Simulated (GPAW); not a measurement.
AgBr (Fm-3m): ε∞ against the local-field cutoff

The size of the dielectric matrix of AgBr (Fm-3m) is raised step by step, on the same bands.

It takes space group Fm-3m (No. 225, cubic). Conventional cell: a = 5.740 Å, b = 5.740 Å, c = 5.740 Å, α = 90.00°, β = 90.00°, γ = 90.00°. Ag on site a has 6 Br at 2.87 Å as nearest neighbours. Around Br on site b lie 6 Ag at 2.87 Å.

Method: GPAW 26.7.0, PBE, RPA, k-mesh 10×10×10, Lorentzian half width 0.15 eV.

Launch of the response step: `OMP_NUM_THREADS=1 python df.py`. The series took 2.0 min in all, its band step included, on 1 thread of Arm Neoverse V2 (shared host).

```tsv
cutoff (eV)	time of the step (s)	ε∞
40	11	5.7815
60	11	5.7635
100	14	5.7249
150	19	?
```

The number of plane waves grows as cutoff^(3/2); a common extrapolation takes the result as linear in its inverse.

Working, on the rows shown:

| x = cutoff^(−3/2) (eV^−3/2) | y = ε∞ |
| --- | --- |
| 0.00395285 | 5.7815 |
| 0.00215166 | 5.7635 |
| 0.001 | 5.7249 |

Means: x̄ = 0.0023682, ȳ = 5.7566. Σ(x − x̄)(y − ȳ) = 8.134e-05, Σ(x − x̄)² = 4.430e-06. Slope = 8.134e-05 / 4.430e-06 = 18.36; intercept = ȳ − slope · x̄ = 5.7132. The line misses the rows shown by at most 0.011.

Question: Fill in the last column of the withheld row.

Answer: At x = 0.00054433 the line gives y = 5.7231. The run gave 5.7068, so the extrapolation is off by 0.016, 22 % of the range in the table. The law describes these rows poorly: it misses even the rows shown by over a tenth of the range.

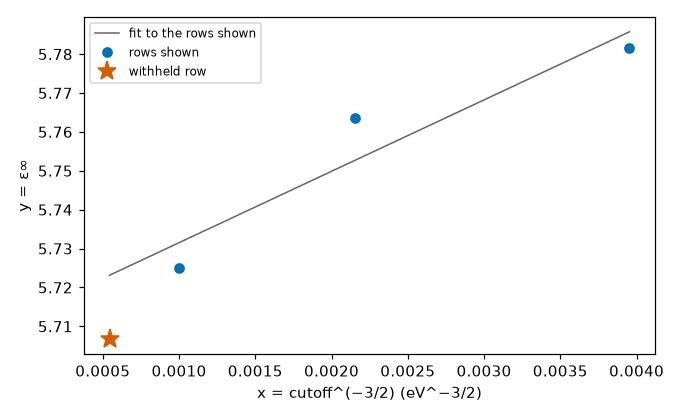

Refitted with all rows, the slope is 21.59 and the intercept 5.7029. The line reaches 5.703 at infinite cutoff, 0.1 % from the last run, while the last two runs differ by 0.32 %. ε∞ moves in steps as shells of reciprocal vectors enter, so the limit is good only to about the larger of these. The cell comes from an older database entry, whose edges can be off by a per cent or so. Excitons are left out; PBE gaps are as a rule too small. The values come from a sum over the points of one k-mesh and carry its error, which grows as the direct gap shrinks. This version of GPAW has incomplete matrix elements in the optical limit, which can lower ε − 1 by up to a tenth where first-row anions or d states rule. Spin-orbit coupling is left out.

[Logs are printed without paths, hosts, clocks, repeated set-up lines and the standing remarks that a program may print on its own settings, such as how far it seeks lower states.]
